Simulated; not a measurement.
# ZnCdS₂: band gap under pressure

ZnCdS₂ (space group P4̄m2, No. 115); a = 3.928 Å and c = 5.654 Å. The cell was relaxed at a row of set volumes; bands by the unnamed code with PBEsol.

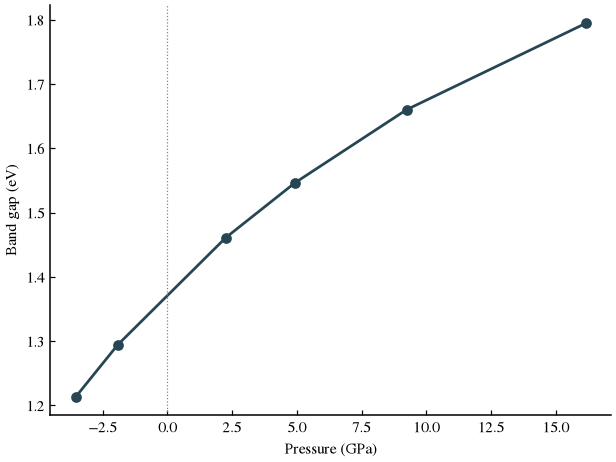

Near zero pressure the gap widens by about 40 meV/GPa. At 16.2 GPa it has come to 1.79 eV. The curve flattens towards high pressure. Negative pressure stands for a crystal that is stretched. The gap itself is probably too small, as PBEsol gaps mostly are. Spin–orbit coupling is left out. The structure is taken as given: this run doesn't tell whether it is the form that the compound takes at room conditions.

Values given without a source come from calculations.

Measured cost of this study's runs, whether or not they are used above (unnamed code, PBEsol, ZnCdS2, 4 atoms, cutoff 420 eV), all on 4 threads of Arm Neoverse V2, shared host:

| run | k-mesh | dense mesh | runs | wall time |
| --- | --- | --- | --- | --- |
| SCF | 4×4×4 | – | 1 | 1.5 s |
| cell relaxation | 8×8×6 | – | 8 | 10 to 16 s each |
| SCF, dense-mesh levels and bands, from a saved state | 8×8×6 | 10×10×8 | 2 | 9 to 9.3 s each |
| SCF and states at listed k-points, from a saved state | 8×8×6 | – | 6 | 7 to 10 s each |
| SCF, dense-mesh levels and bands, from a saved state | 8×8×6 | 12×12×8 | 4 | 9 to 9.9 s each |
